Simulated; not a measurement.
# Si6HCl: geometry relaxation (part 1 of 4)

System: Si6HCl (slab, 8 atoms in the cell).
Method: DFT RPBE, scalar-relativistic, plane waves, PAW, spin-polarised.

The structure derives from an entry of the Crystallography Open Database. The input holds or restrains some coordinates. Forces given for the steps count only the free coordinates.

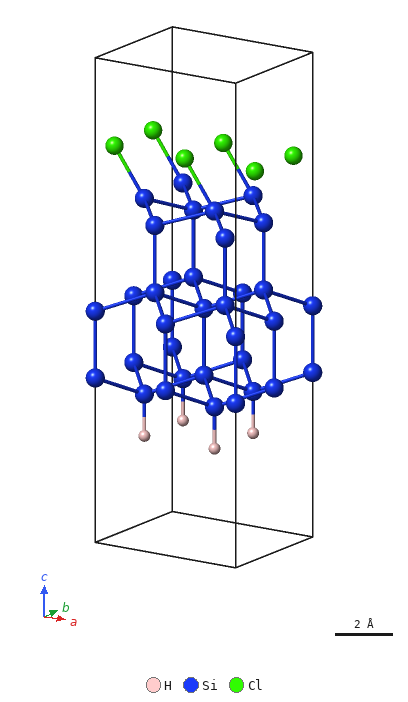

The starting structure (ball-and-stick view of the 2 × 2 repeat of the cell, with the vacuum cut short, seen slightly off an axis). An atom can appear more than once, as a periodic image. Near neighbours in the periodic cell (some may lie outside the picture): H has 1 Si at 1.49 Å; Si has 1 H at 1.49 Å and 3 Si at 2.38 Å; Si has 4 Si at 2.33 to 2.40 Å; Si has 1 Cl at 2.14 Å and 3 Si at 2.33 Å; Cl has 1 Si at 2.14 Å.

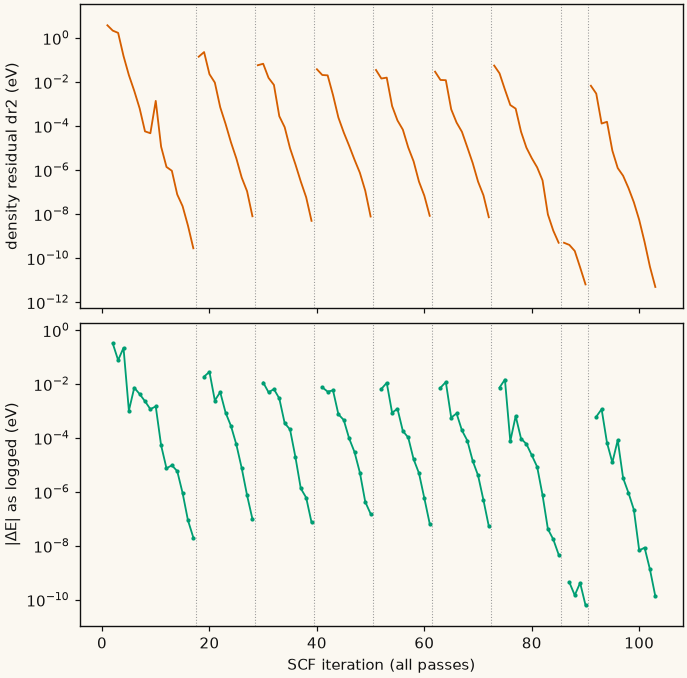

Convergence of the self-consistent field: density residual dr2 and size of the energy change against the SCF iteration. The dotted lines part the SCF passes of the relaxation: geometry steps, rejected trials and re-solves on a re-selected basis. The 9 passes take 5 to 17 iterations each, 103 in all.

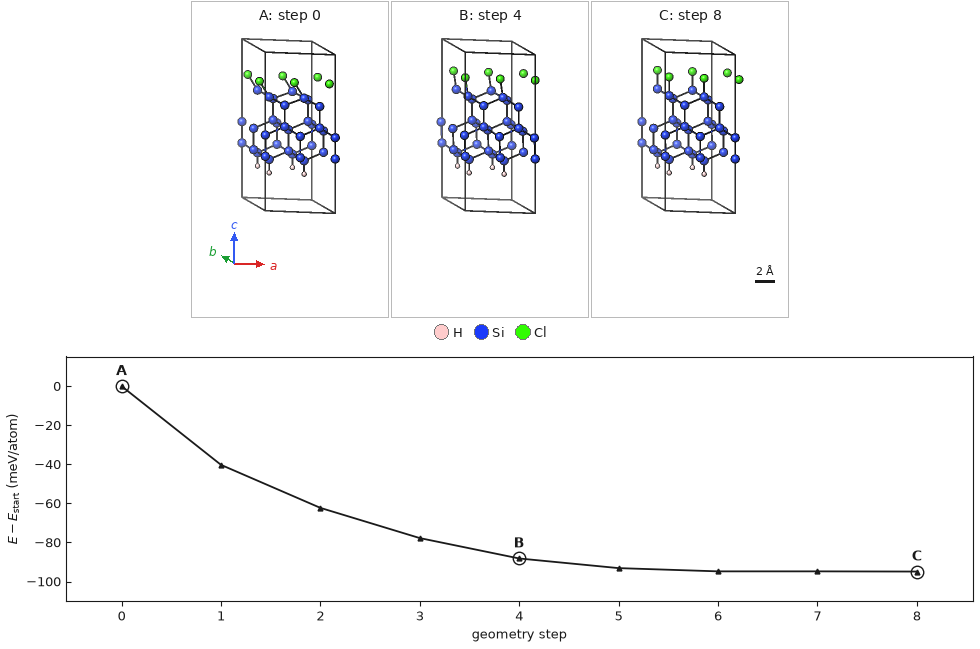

Frames of the restrained relaxation (ball-and-stick view of the 2 × 2 repeat of the cell, with the vacuum cut short, seen slightly off an axis) above the curves, on which the letters mark them (the first geometry is step 0 here and step 1 in the log).

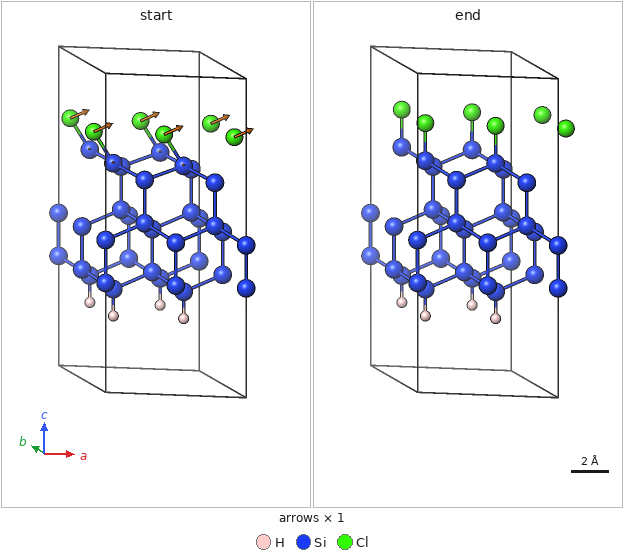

Before (left) and after (right) the restrained relaxation, at one scale (ball-and-stick view of the 2 × 2 repeat of the cell, with the vacuum cut short, seen slightly off an axis). The orange arrows give the displacements, at true length. Over 8 geometry steps the energy falls by 94.9 meV per atom. The largest force component goes from 1.5 to 0.0085 eV/Å. The largest move is that of Cl8, 1.19 Å. Largest moves by element: Cl 1.19 Å, Si 0.14 Å. H stays in place. The lattice vectors keep their values. Distances before and after: Si7–Cl8 2.139 → 2.085 Å, Si6–Si7 2.333 → 2.377 Å, Si5–Si6 2.398 → 2.383 Å. Among the angles that change: Si6–Si7–Cl8 74.0° → 109.1°, Si6–Si7–Cl8 118.9° → 109.1°, Si5–Si6–Si7 105.7° → 109.1°. (Atoms are counted from 1 in the order of the input.)

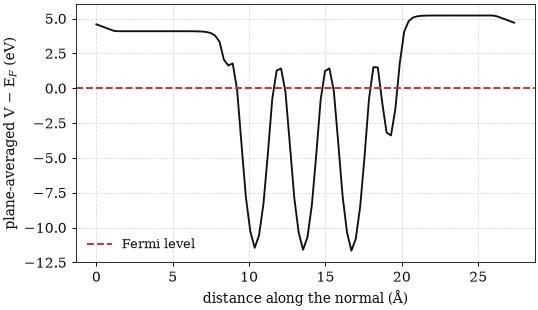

Plane average of the electrostatic potential energy of an electron across the cell, from the Fermi level. The vacuum level lies 5.22 eV above the Fermi level on the upper side and 4.10 eV on the lower.

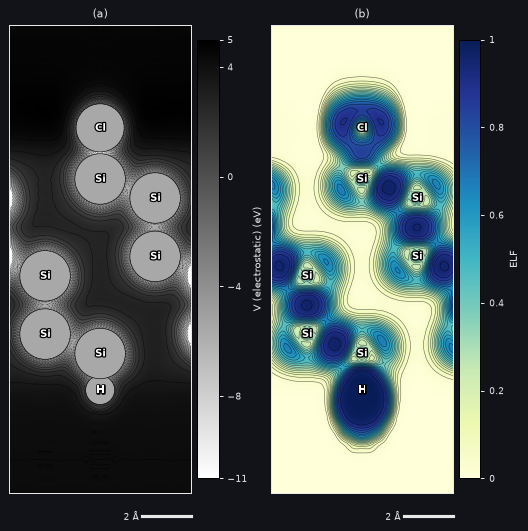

(a) electrostatic potential (local pseudopotential plus Hartree) felt by an electron; (b) ELF on the (110) plane of the calculation cell, a cut from vacuum to vacuum. Grey discs, where drawn, cover atomic cores. Si–H (1.49 Å): the ELF climbs to about 1 towards the hydrogen, as it does in any bond to H; a covalent bond by its length. Si–Si (2.38 Å): the ELF peaks at about 0.95 between the atoms, which marks localised, shared-pair bonding. The fields are those of the smooth PAW valence density.

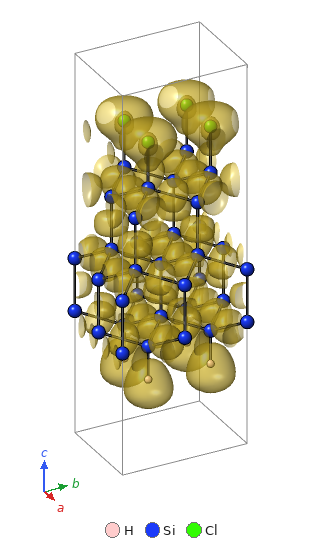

Isosurface of the electron localisation function at 0.75 (yellow), seen slightly off an axis. Core shells and regions of very low density are left out. Sticks mark near contacts. Profiles from the grid: Si–H (1.49 Å): the ELF climbs to about 1 towards the hydrogen (a covalent bond by its length).

The input that produced these results follows, with the program's output.

Input:
```yaml
crystal:
  lattice:
    - [3.8904585682, 0.0, 0.0]
    - [-1.9452292841, 3.3692359525, 0.0]
    - [0.0, 0.0, 27.6372287682]
  atoms:
    - { symbol: H, position: [0.3333333333, 0.6666666667, 0.3075561617] }
    - { symbol: Si, position: [0.3333333333, 0.6666666667, 0.3614689477] }
    - { symbol: Si, position: [0.0, 0.0, 0.3902032515] }
    - { symbol: Si, position: [0.0, 0.0, 0.4763217182] }
    - { symbol: Si, position: [0.6666666667, 0.3333333333, 0.5045602143] }
    - { symbol: Si, position: [0.6666666667, 0.3333333333, 0.59133567] }
    - { symbol: Si, position: [0.3333333333, 0.6666666667, 0.6141991909] }
    - { symbol: Cl, position: [0.0, 0.5, 0.6800523925], spin: 1.0 }
basis:
  ecutwfc: 420
kpoints:
  mp_grid: { grid: [9, 9, 1] }
hamiltonian:
  xc: rpbe
scf:
  occupations: { method: gaussian, width: 0.05 }
output:
  forces: true
  eigenvalues: true
  populations: true
  write_density: true
  write_potential: true
  elf: true
  volumetric_format: npy
magnetization:
  spin_polarized: true
relax:
  adjacent_minimum: "off"
  f_tol: 0.03
  max_steps: 70
  constraints: [{ sites: [0, 1, 2] }]
efield:
  axis: 3
  dipole_correction: true
```

Run as:
```bash
dft run input.yaml --threads 1 --pin off --max-ram 2560MiB --backend cpu --events-out ev --progress --plain --runs-dir out
```

What the program printed:
```
Engine: dft, x86_64-unknown-linux-gnu
Pseudopotentials: kind: paw
Pseudopotential: H, paw, valence charge 1, recommended cutoff 420 eV (normal), H.paw
Pseudopotential: Si, paw, valence charge 4, recommended cutoff 420 eV (normal), Si.paw
Pseudopotential: Cl, paw, valence charge 7, recommended cutoff 420 eV (normal), Cl.paw
Functional definition: RPBE
  parameter kappa = 0.804
  parameter beta = 0.06672455060314922
  exchange = rpbe_x(kappa = kappa, mu = beta*pi^2/3)
  correlation = pbe_c(beta = beta)
Crystal: 8 atoms, lattice volume = 362.265 Å³
Basis set: ecut = 420 eV, 7149 PW (Γ), exchange–correlation on 54×54×384 points (8 copies of the dense FFT grid, shifted against one another)
Bands: 25, of which v1, the nominal top of the filled ones, is band 16 counted from 1 (15 counted from 0)
Symmetry: 2 space group operations
k-points: 25 of 81 (time reversal used)
Non-local potential: H, projectors of the file, l = 0: 2, l = 1: 1
Non-local potential: Si, projectors of the file, l = 0: 2, l = 1: 2, l = 2: 2
Non-local potential: Cl, projectors of the file, l = 0: 2, l = 1: 2, l = 2: 2
PAW form: soft (Blöchl's): semilocal exchange-correlation on the pseudo side does not see the compensation charge
PAW frozen core: Si, regenerated for the run's functional, and the local potential with it (the file was generated under x = pbe(κ = 0.804, μ = 0.2195149727645171), c = pbe(β = 0.06672455060314922))
PAW frozen core: Cl, regenerated for the run's functional, and the local potential with it (the file was generated under x = pbe(κ = 0.804, μ = 0.2195149727645171), c = pbe(β = 0.06672455060314922))
PAW one-centre angular grid: H, 110 points (default); XC on 64 Gauss nodes
PAW one-centre angular grid: Si, 110 points (default); XC on 64 Gauss nodes
PAW one-centre angular grid: Cl, 110 points (default); XC on 64 Gauss nodes
Initial density: superposition of atomic densities (neutral atoms: chi_scale 0, normalization atom)
Starting moments: Σ|m| = 1 μB on 1 of 8 sites
Initial wavefunctions: pseudopotential atomic-orbital guess
Functional: x = rpbe, c = pbe(β = 0.06672455060314922)
```

Run time: a run of the RPBE relaxation behind this (8 atoms in its input) needed 15 min (wall time) on one thread of Intel Xeon at 2.7 GHz, with a peak memory of 0.8 GiB. The host was shared with other jobs. The program was a development build.
